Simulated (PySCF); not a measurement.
# PH4+: NMR shifts at several levels of theory

Aim: compute the NMR shifts of PH4+ (`[PH4+]`) at several levels, and see how far they spread and what each costs.

Computed with PySCF 2.14.0, with density-fitted response routines of our own, on a single molecule in the gas phase. Atoms count from 0, in the outputs and in this text.

**The experiment to reproduce.**

B. Maryasin, H. Zipse, Phys. Chem. Chem. Phys. 13 (2011) 5150 reports, for a solution: ³¹P shift of P0 in CH3OH against 85 % H3PO4 -105 ppm.

The runs below are set against these values where they give the same quantity.

## (1) Starting geometry

5 atoms, charge 1, multiplicity 1; geometry from: GFN2-xTB.

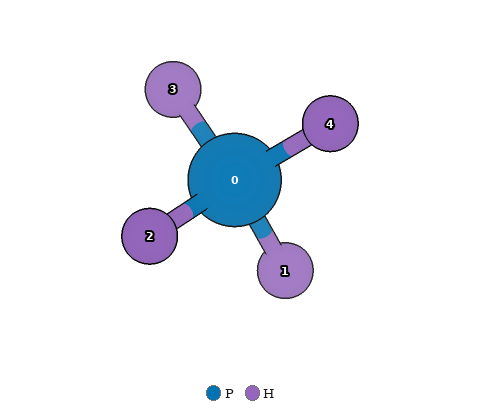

As it starts; phosphorus blue, hydrogen purple, atoms numbered; sticks join atoms by distance.

## (2) Optimising the geometry at PBE0-D3(BJ)/def2-SVP

What the job is given:

```
{"job": {"xc": "PBE0", "basis": "def2-SVP", "d3": "d3bj", "grid": 1, "kind": "geom"}, "charge": 1, "multiplicity": 1}
P      0.001899     0.000764    -0.003675
H     -0.735946    -0.862330    -0.778816
H      0.335487    -0.616969     1.178341
H     -0.741472     1.126568     0.261376
H      1.148654     0.354820    -0.674412
```

Launch:

```console
OMP_NUM_THREADS=1 python probes_run.py task.json out
```

One launch serves the whole session: the jobs run in the order shown.

What it wrote:

```text
step   0  E = -343.20234674  max force = 0.014429
step   1  E = -343.20433064  max force = 0.003071
step   2  E = -343.20444006  max force = 0.000043
step   3  E = -343.20444008  max force = 0.000014
optimisation converged
```

Run time: 3.5 s. Hardware: 1 thread, shared host.

Step by step:

| step | energy from step 0 (eV) | largest force component (eV/Å) |
| --- | --- | --- |
| 0 | 0.0000 | 0.7420 |
| 1 | -0.0540 | 0.1579 |
| 2 | -0.0570 | 0.0022 |
| 3 | -0.0570 | 0.0007 |

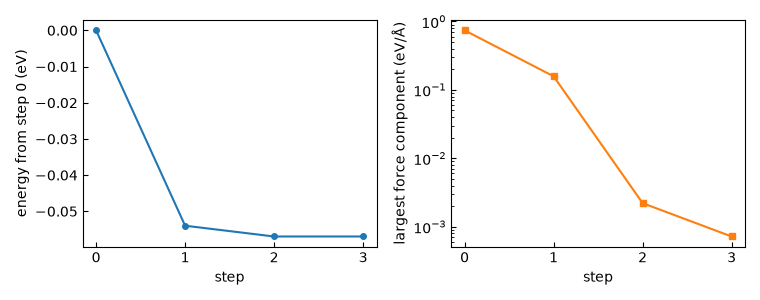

Energy and largest force along the relaxation.

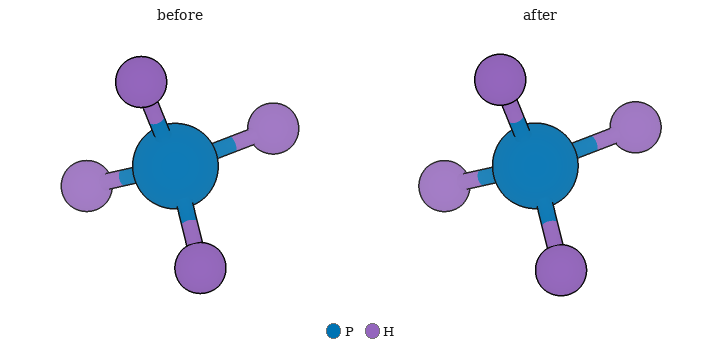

Before and after, at one scale.

Distances of close pairs at the start and the end, largest changes first:

| bond | before (Å) | after (Å) | change (Å) |
| --- | --- | --- | --- |
| P0–H2 | 1.375 | 1.409 | +0.034 |
| P0–H4 | 1.375 | 1.409 | +0.034 |
| P0–H1 | 1.375 | 1.409 | +0.034 |
| P0–H3 | 1.375 | 1.409 | +0.034 |

The next job starts from the end point, and lists it.

| at the end point | value |
| --- | --- |
| point group (found at 0.08 Å tolerance) | Td |
| rotational constants (GHz, main isotopes) | 94.742, 94.738, 94.731 |

## (3) NMR shieldings: HF/pcSseg-2

What the job is given:

```
{"job": {"kind": "nmr", "xc": "HF", "basis": "pcSseg-2", "pop": false}, "charge": 1, "multiplicity": 1}
P      0.002052     0.000600    -0.002130
H     -0.754341    -0.883151    -0.796933
H      0.342846    -0.632091     1.209691
H     -0.757729     1.155742     0.268603
H      1.177251     0.362060    -0.690039
```

Level: GIAO HF/pcSseg-2 NMR shielding, non-relativistic, gas phase.

What it wrote:

```text
final grid: 33416 points
cycle   1  E = -342.7553063038  dE =  7.843e-02  |g| = 3.311e-01  |ddm| = 1.350e+00
cycle   2  E = -342.8032315772  dE = -4.793e-02  |g| = 9.977e-02  |ddm| = 3.074e-01
cycle   3  E = -342.8065300389  dE = -3.298e-03  |g| = 3.127e-02  |ddm| = 1.054e-01
cycle   4  E = -342.8070224616  dE = -4.924e-04  |g| = 6.982e-03  |ddm| = 3.448e-02
cycle   5  E = -342.8070548244  dE = -3.236e-05  |g| = 1.183e-03  |ddm| = 1.038e-02
cycle   6  E = -342.8070558849  dE = -1.060e-06  |g| = 1.313e-04  |ddm| = 2.808e-03
cycle   7  E = -342.8070558958  dE = -1.088e-08  |g| = 9.967e-06  |ddm| = 4.259e-04
cycle   8  E = -342.8070558958  dE = -5.207e-11  |g| = 8.886e-07  |ddm| = 2.882e-05
converged SCF energy = -342.8070558958

GIAO shielding tensors (ppm)
atom      isotropic    diamagn.    paramagn.     s11        s22        s33       span
  0 P      457.575     961.831    -504.256    457.560    457.566    457.600      0.040
  1 H       25.511      26.203      -0.692     22.214     22.215     32.104      9.890
  2 H       25.510      26.203      -0.693     22.213     22.214     32.103      9.890
  3 H       25.511      26.203      -0.693     22.214     22.214     32.103      9.889
  4 H       25.510      26.199      -0.689     22.214     22.214     32.103      9.889
```

Wall time 1.4 s (1 thread, shared host).

Shifts follow as δ = σ(reference) − σ, with reference shieldings (ppm) from runs at the same level and on the same kind of geometry: ¹H TMS 31.68, ³¹P H3PO4 344.0. The references are single molecules in the gas phase, so shifts against H2O, NH3, PH3, H3PO4 or CFCl3 are not on the usual liquid scales and can be off by tens of ppm. Atoms listed in one row are averaged.

| atoms | environment | σ (ppm) | δ (ppm) | measured |
| --- | --- | --- | --- | --- |
| H1, H2, H3, H4 | hydrogen on a phosphorus | 25.51 | 6.17 | – |
| P0 | phosphorus bonded to 4 H | 457.6 | -113.6 | -105.0 |

Measured values: solution, CH3OH; B. Maryasin, H. Zipse, Phys. Chem. Chem. Phys. 13 (2011) 5150, against 85 % H3PO4.

## (4) Shielding tensors: LDA/pcSseg-2

What the job is given:

```
{"job": {"kind": "nmr", "xc": "LDA", "basis": "pcSseg-2", "pop": false}, "charge": 1, "multiplicity": 1}
P      0.002052     0.000600    -0.002130
H     -0.754341    -0.883151    -0.796933
H      0.342846    -0.632091     1.209691
H     -0.757729     1.155742     0.268603
H      1.177251     0.362060    -0.690039
```

With the program's defaults for keys left out, this is: GIAO LDA/pcSseg-2 NMR shielding, non-relativistic, gas phase.

What it wrote:

```text
coarse grid: 4104 points
cycle   1  E = -342.1528391020  dE =  1.591e-01  |g| = 1.797e-01  |ddm| = 1.365e+00
cycle   2  E = -342.1543985538  dE = -1.559e-03  |g| = 1.496e-01  |ddm| = 2.060e-01
cycle   3  E = -342.1576686004  dE = -3.270e-03  |g| = 1.684e-02  |ddm| = 1.184e-01
cycle   4  E = -342.1577463017  dE = -7.770e-05  |g| = 3.809e-03  |ddm| = 1.999e-02
cycle   5  E = -342.1577508027  dE = -4.501e-06  |g| = 2.437e-04  |ddm| = 3.978e-03
final grid: 33416 points
cycle   6  E = -342.1577259558  dE = -7.857e-06  |g| = 7.374e-04  |ddm| = 1.349e-02
cycle   7  E = -342.1577259613  dE = -5.470e-09  |g| = 6.098e-04  |ddm| = 1.221e-03
cycle   8  E = -342.1577260660  dE = -1.047e-07  |g| = 1.676e-04  |ddm| = 6.924e-04
cycle   9  E = -342.1577260692  dE = -3.266e-09  |g| = 8.100e-06  |ddm| = 8.803e-05
cycle  10  E = -342.1577260692  dE = -1.921e-11  |g| = 6.973e-07  |ddm| = 7.989e-06
converged SCF energy = -342.1577260692

GIAO shielding tensors (ppm)
atom      isotropic    diamagn.    paramagn.     s11        s22        s33       span
  0 P      419.627     966.953    -547.325    419.612    419.616    419.654      0.042
  1 H       24.713      25.479      -0.766     21.360     21.360     31.419     10.060
  2 H       24.712      25.479      -0.767     21.359     21.359     31.418     10.059
  3 H       24.713      25.479      -0.767     21.359     21.360     31.419     10.059
  4 H       24.712      25.476      -0.764     21.359     21.359     31.418     10.059
```

Wall time 3.8 s (1 thread, shared host).

This run: δ P0 -160.5, H1 6.06 ppm (means over like atoms).

## (5) Nuclear shieldings: PBE/pcSseg-2

What the job is given:

```
{"job": {"kind": "nmr", "xc": "PBE", "basis": "pcSseg-2", "pop": false}, "charge": 1, "multiplicity": 1}
P      0.002052     0.000600    -0.002130
H     -0.754341    -0.883151    -0.796933
H      0.342846    -0.632091     1.209691
H     -0.757729     1.155742     0.268603
H      1.177251     0.362060    -0.690039
```

Level: GIAO PBE/pcSseg-2 NMR shielding, non-relativistic, gas phase.

What it wrote:

```text
coarse grid: 4104 points
cycle   1  E = -343.2842109434  dE =  1.598e-01  |g| = 1.802e-01  |ddm| = 1.394e+00
cycle   2  E = -343.2851676329  dE = -9.567e-04  |g| = 1.697e-01  |ddm| = 2.478e-01
cycle   3  E = -343.2904305111  dE = -5.263e-03  |g| = 9.506e-03  |ddm| = 1.375e-01
cycle   4  E = -343.2904565123  dE = -2.600e-05  |g| = 1.837e-03  |ddm| = 1.042e-02
cycle   5  E = -343.2904575789  dE = -1.067e-06  |g| = 2.408e-04  |ddm| = 2.125e-03
final grid: 33416 points
cycle   6  E = -343.2958555174  dE = -2.144e-05  |g| = 2.819e-03  |ddm| = 1.939e-02
cycle   7  E = -343.2958553627  dE =  1.547e-07  |g| = 3.122e-03  |ddm| = 5.148e-03
cycle   8  E = -343.2958575342  dE = -2.172e-06  |g| = 8.661e-05  |ddm| = 2.551e-03
cycle   9  E = -343.2958575363  dE = -2.012e-09  |g| = 1.796e-05  |ddm| = 1.017e-04
cycle  10  E = -343.2958575364  dE = -1.059e-10  |g| = 1.220e-06  |ddm| = 1.887e-05
converged SCF energy = -343.2958575364

GIAO shielding tensors (ppm)
atom      isotropic    diamagn.    paramagn.     s11        s22        s33       span
  0 P      422.867     966.090    -543.223    422.852    422.856    422.892      0.040
  1 H       25.159      26.002      -0.843     21.937     21.938     31.601      9.664
  2 H       25.158      26.002      -0.844     21.937     21.937     31.600      9.664
  3 H       25.158      26.002      -0.844     21.937     21.937     31.601      9.664
  4 H       25.158      25.998      -0.840     21.937     21.937     31.600      9.664
```

Run time: 4.7 s. Hardware: 1 thread, shared host.

In short: δ P0 -141.1, H1 6.02 ppm (means over like atoms).

## (6) NMR shieldings: BLYP/pcSseg-2

What the job is given:

```
{"job": {"kind": "nmr", "xc": "BLYP", "basis": "pcSseg-2", "pop": false}, "charge": 1, "multiplicity": 1}
P      0.002052     0.000600    -0.002130
H     -0.754341    -0.883151    -0.796933
H      0.342846    -0.632091     1.209691
H     -0.757729     1.155742     0.268603
H      1.177251     0.362060    -0.690039
```

Level: GIAO BLYP/pcSseg-2 NMR shielding, non-relativistic, gas phase.

What it wrote:

```text
coarse grid: 4104 points
cycle   1  E = -343.4479587549  dE =  1.533e-01  |g| = 1.800e-01  |ddm| = 1.389e+00
cycle   2  E = -343.4484523649  dE = -4.936e-04  |g| = 1.773e-01  |ddm| = 2.487e-01
cycle   3  E = -343.4543890948  dE = -5.937e-03  |g| = 8.029e-03  |ddm| = 1.451e-01
cycle   4  E = -343.4544061776  dE = -1.708e-05  |g| = 1.279e-03  |ddm| = 8.395e-03
cycle   5  E = -343.4544067256  dE = -5.479e-07  |g| = 1.384e-04  |ddm| = 1.465e-03
final grid: 33416 points
cycle   6  E = -343.4586915874  dE = -1.165e-05  |g| = 7.832e-04  |ddm| = 1.188e-02
cycle   7  E = -343.4586916213  dE = -3.391e-08  |g| = 2.559e-04  |ddm| = 6.409e-04
cycle   8  E = -343.4586916257  dE = -4.447e-09  |g| = 9.843e-05  |ddm| = 1.833e-04
cycle   9  E = -343.4586916273  dE = -1.585e-09  |g| = 1.810e-05  |ddm| = 9.172e-05
cycle  10  E = -343.4586916274  dE = -1.012e-10  |g| = 1.401e-06  |ddm| = 1.915e-05
converged SCF energy = -343.4586916274

GIAO shielding tensors (ppm)
atom      isotropic    diamagn.    paramagn.     s11        s22        s33       span
  0 P      403.878     965.659    -561.781    403.862    403.867    403.903      0.041
  1 H       25.366      26.152      -0.786     22.256     22.256     31.586      9.330
  2 H       25.365      26.152      -0.787     22.255     22.255     31.586      9.330
  3 H       25.366      26.152      -0.786     22.256     22.256     31.586      9.330
  4 H       25.365      26.148      -0.783     22.255     22.255     31.585      9.330
```

Wall time 4.5 s (1 thread, shared host).

Key values: δ P0 -132.6, H1 6.01 ppm (means over like atoms).

## (7) Nuclear shieldings: BP86/pcSseg-2

What the job is given:

```
{"job": {"kind": "nmr", "xc": "BP86", "basis": "pcSseg-2", "pop": false}, "charge": 1, "multiplicity": 1}
P      0.002052     0.000600    -0.002130
H     -0.754341    -0.883151    -0.796933
H      0.342846    -0.632091     1.209691
H     -0.757729     1.155742     0.268603
H      1.177251     0.362060    -0.690039
```

Level: GIAO BP86/pcSseg-2 NMR shielding, non-relativistic, gas phase.

What it wrote:

```text
coarse grid: 4104 points
cycle   1  E = -343.4920795840  dE =  1.634e-01  |g| = 1.761e-01  |ddm| = 1.384e+00
cycle   2  E = -343.4935855943  dE = -1.506e-03  |g| = 1.663e-01  |ddm| = 2.432e-01
cycle   3  E = -343.4986574959  dE = -5.072e-03  |g| = 8.949e-03  |ddm| = 1.354e-01
cycle   4  E = -343.4986793270  dE = -2.183e-05  |g| = 1.801e-03  |ddm| = 9.966e-03
cycle   5  E = -343.4986803705  dE = -1.043e-06  |g| = 2.380e-04  |ddm| = 2.009e-03
final grid: 33416 points
cycle   6  E = -343.5046861417  dE = -1.510e-05  |g| = 1.752e-03  |ddm| = 1.630e-02
cycle   7  E = -343.5046861138  dE =  2.793e-08  |g| = 1.827e-03  |ddm| = 3.146e-03
cycle   8  E = -343.5046869250  dE = -8.112e-07  |g| = 1.137e-04  |ddm| = 1.618e-03
cycle   9  E = -343.5046869253  dE = -3.122e-10  |g| = 2.031e-05  |ddm| = 3.394e-05
converged SCF energy = -343.5046869253

GIAO shielding tensors (ppm)
atom      isotropic    diamagn.    paramagn.     s11        s22        s33       span
  0 P      417.999     966.268    -548.269    417.983    417.989    418.024      0.041
  1 H       25.203      26.038      -0.836     22.009     22.009     31.590      9.582
  2 H       25.202      26.038      -0.836     22.008     22.008     31.589      9.581
  3 H       25.202      26.038      -0.836     22.008     22.008     31.590      9.581
  4 H       25.202      26.034      -0.833     22.008     22.008     31.589      9.581
```

Run time: 4.2 s. Hardware: 1 thread, shared host.

This run: δ P0 -137.7, H1 6.03 ppm (means over like atoms).

## (8) Nuclear shieldings: OPBE/pcSseg-2

What the job is given:

```
{"job": {"kind": "nmr", "xc": "OPBE", "basis": "pcSseg-2", "pop": false}, "charge": 1, "multiplicity": 1}
P      0.002052     0.000600    -0.002130
H     -0.754341    -0.883151    -0.796933
H      0.342846    -0.632091     1.209691
H     -0.757729     1.155742     0.268603
H      1.177251     0.362060    -0.690039
```

Level: GIAO OPBE/pcSseg-2 NMR shielding, non-relativistic, gas phase.

What it wrote:

```text
coarse grid: 4104 points
cycle   1  E = -343.4277952031  dE =  1.544e-01  |g| = 1.532e-01  |ddm| = 1.432e+00
cycle   2  E = -343.4296827958  dE = -1.888e-03  |g| = 1.356e-01  |ddm| = 2.398e-01
cycle   3  E = -343.4334043086  dE = -3.722e-03  |g| = 9.654e-03  |ddm| = 1.143e-01
cycle   4  E = -343.4334270121  dE = -2.270e-05  |g| = 1.118e-03  |ddm| = 8.976e-03
cycle   5  E = -343.4334274918  dE = -4.797e-07  |g| = 1.335e-04  |ddm| = 1.517e-03
final grid: 33416 points
cycle   6  E = -343.4402050356  dE = -6.794e-05  |g| = 7.220e-03  |ddm| = 3.382e-02
cycle   7  E = -343.4402059832  dE = -9.477e-07  |g| = 7.568e-03  |ddm| = 1.382e-02
cycle   8  E = -343.4402210951  dE = -1.511e-05  |g| = 4.940e-04  |ddm| = 6.622e-03
cycle   9  E = -343.4402211183  dE = -2.320e-08  |g| = 3.443e-05  |ddm| = 2.633e-04
cycle  10  E = -343.4402211186  dE = -3.582e-10  |g| = 2.122e-06  |ddm| = 3.862e-05
converged SCF energy = -343.4402211186

GIAO shielding tensors (ppm)
atom      isotropic    diamagn.    paramagn.     s11        s22        s33       span
  0 P      447.485     966.320    -518.835    447.471    447.474    447.509      0.038
  1 H       25.162      26.109      -0.947     21.896     21.896     31.694      9.799
  2 H       25.161      26.109      -0.948     21.895     21.895     31.693      9.798
  3 H       25.162      26.109      -0.948     21.895     21.896     31.694      9.798
  4 H       25.161      26.105      -0.944     21.895     21.895     31.693      9.798
```

Run time: 4.5 s. Hardware: 1 thread, shared host.

In short: δ P0 -135.0, H1 6.04 ppm (means over like atoms).

## (9) NMR shieldings: KT2/pcSseg-2

What the job is given:

```
{"job": {"kind": "nmr", "xc": "KT2", "basis": "pcSseg-2", "pop": false}, "charge": 1, "multiplicity": 1}
P      0.002052     0.000600    -0.002130
H     -0.754341    -0.883151    -0.796933
H      0.342846    -0.632091     1.209691
H     -0.757729     1.155742     0.268603
H      1.177251     0.362060    -0.690039
```

Method: GIAO KT2/pcSseg-2 NMR shielding, non-relativistic, gas phase.

What it wrote:

```text
coarse grid: 4104 points
cycle   1  E = -346.2607257919  dE =  1.621e-01  |g| = 9.091e-02  |ddm| = 1.349e+00
cycle   2  E = -346.2624582089  dE = -1.732e-03  |g| = 8.017e-02  |ddm| = 1.740e-01
cycle   3  E = -346.2644402319  dE = -1.982e-03  |g| = 1.555e-02  |ddm| = 8.798e-02
cycle   4  E = -346.2644600591  dE = -1.983e-05  |g| = 1.046e-03  |ddm| = 7.178e-03
cycle   5  E = -346.2644601084  dE = -4.930e-08  |g| = 7.999e-05  |ddm| = 4.001e-04
final grid: 33416 points
cycle   6  E = -346.2803780576  dE = -5.058e-05  |g| = 9.595e-03  |ddm| = 1.332e-02
cycle   7  E = -346.2803793303  dE = -1.273e-06  |g| = 5.621e-03  |ddm| = 6.485e-03
cycle   8  E = -346.2803826492  dE = -3.319e-06  |g| = 9.327e-04  |ddm| = 4.187e-03
cycle   9  E = -346.2803829052  dE = -2.560e-07  |g| = 2.643e-05  |ddm| = 9.528e-04
cycle  10  E = -346.2803829054  dE = -2.422e-10  |g| = 9.473e-07  |ddm| = 2.777e-05
converged SCF energy = -346.2803829054

GIAO shielding tensors (ppm)
atom      isotropic    diamagn.    paramagn.     s11        s22        s33       span
  0 P      452.830     968.635    -515.804    452.816    452.821    452.854      0.038
  1 H       25.177      25.996      -0.819     21.922     21.922     31.687      9.766
  2 H       25.176      25.996      -0.820     21.921     21.921     31.686      9.765
  3 H       25.177      25.997      -0.820     21.921     21.922     31.687      9.765
  4 H       25.176      25.992      -0.816     21.921     21.921     31.686      9.765
```

It took 4.6 s on 1 thread, shared host.

This run: δ P0 -139.7, H1 6.00 ppm (means over like atoms).

## (10) Shielding tensors: KT3/pcSseg-2

What the job is given:

```
{"job": {"kind": "nmr", "xc": "KT3", "basis": "pcSseg-2", "pop": false}, "charge": 1, "multiplicity": 1}
P      0.002052     0.000600    -0.002130
H     -0.754341    -0.883151    -0.796933
H      0.342846    -0.632091     1.209691
H     -0.757729     1.155742     0.268603
H      1.177251     0.362060    -0.690039
```

Level: GIAO KT3/pcSseg-2 NMR shielding, non-relativistic, gas phase.

What it wrote:

```text
coarse grid: 4104 points
cycle   1  E = -346.0317025488  dE =  1.572e-01  |g| = 9.480e-02  |ddm| = 1.388e+00
cycle   2  E = -346.0328769119  dE = -1.174e-03  |g| = 8.943e-02  |ddm| = 1.823e-01
cycle   3  E = -346.0353005036  dE = -2.424e-03  |g| = 1.225e-02  |ddm| = 9.072e-02
cycle   4  E = -346.0353105931  dE = -1.009e-05  |g| = 6.986e-04  |ddm| = 4.232e-03
cycle   5  E = -346.0353106480  dE = -5.489e-08  |g| = 8.364e-05  |ddm| = 4.760e-04
final grid: 33416 points
cycle   6  E = -346.0498396451  dE = -5.441e-05  |g| = 7.486e-03  |ddm| = 1.462e-02
cycle   7  E = -346.0498413070  dE = -1.662e-06  |g| = 2.400e-03  |ddm| = 1.706e-03
cycle   8  E = -346.0498415626  dE = -2.556e-07  |g| = 1.591e-04  |ddm| = 6.854e-04
cycle   9  E = -346.0498415698  dE = -7.204e-09  |g| = 5.969e-05  |ddm| = 2.082e-04
cycle  10  E = -346.0498415706  dE = -7.675e-10  |g| = 8.455e-07  |ddm| = 4.969e-05
converged SCF energy = -346.0498415706

GIAO shielding tensors (ppm)
atom      isotropic    diamagn.    paramagn.     s11        s22        s33       span
  0 P      449.426     967.643    -518.217    449.412    449.417    449.450      0.037
  1 H       25.371      26.239      -0.868     22.187     22.187     31.740      9.553
  2 H       25.370      26.239      -0.869     22.186     22.186     31.739      9.553
  3 H       25.371      26.240      -0.869     22.186     22.187     31.739      9.553
  4 H       25.370      26.235      -0.865     22.186     22.186     31.739      9.553
```

It took 4.7 s on 1 thread, shared host.

This run: δ P0 -127.9, H1 5.98 ppm (means over like atoms).

## (11) Nuclear shieldings: B97-D/pcSseg-2

What the job is given:

```
{"job": {"kind": "nmr", "xc": "B97-D", "basis": "pcSseg-2", "pop": false}, "charge": 1, "multiplicity": 1}
P      0.002052     0.000600    -0.002130
H     -0.754341    -0.883151    -0.796933
H      0.342846    -0.632091     1.209691
H     -0.757729     1.155742     0.268603
H      1.177251     0.362060    -0.690039
```

Method: GIAO B97-D/pcSseg-2 NMR shielding, non-relativistic, gas phase.

What it wrote:

```text
coarse grid: 4104 points
cycle   1  E = -343.4693977510  dE =  1.550e-01  |g| = 1.337e-01  |ddm| = 1.390e+00
cycle   2  E = -343.4710933188  dE = -1.696e-03  |g| = 1.335e-01  |ddm| = 2.127e-01
cycle   3  E = -343.4750243190  dE = -3.931e-03  |g| = 6.391e-03  |ddm| = 1.142e-01
cycle   4  E = -343.4750315484  dE = -7.229e-06  |g| = 1.465e-03  |ddm| = 5.181e-03
final grid: 33416 points
cycle   5  E = -343.4782413826  dE = -2.994e-05  |g| = 4.206e-03  |ddm| = 2.017e-02
cycle   6  E = -343.4782419704  dE = -5.878e-07  |g| = 2.992e-03  |ddm| = 6.028e-03
cycle   7  E = -343.4782446588  dE = -2.688e-06  |g| = 9.985e-04  |ddm| = 3.651e-03
cycle   8  E = -343.4782447888  dE = -1.301e-07  |g| = 2.122e-05  |ddm| = 6.026e-04
cycle   9  E = -343.4782447890  dE = -1.394e-10  |g| = 3.116e-06  |ddm| = 1.952e-05
converged SCF energy = -343.4782447890

GIAO shielding tensors (ppm)
atom      isotropic    diamagn.    paramagn.     s11        s22        s33       span
  0 P      421.178     966.508    -545.330    421.164    421.167    421.203      0.038
  1 H       25.365      26.197      -0.831     22.242     22.243     31.611      9.368
  2 H       25.365      26.197      -0.832     22.242     22.242     31.610      9.368
  3 H       25.365      26.197      -0.832     22.242     22.242     31.611      9.368
  4 H       25.365      26.193      -0.828     22.242     22.242     31.610      9.368
```

Wall time 4.6 s (1 thread, shared host).

This run: δ P0 -126.6, H1 6.03 ppm (means over like atoms).

(Part 1 of 2 ends here.)
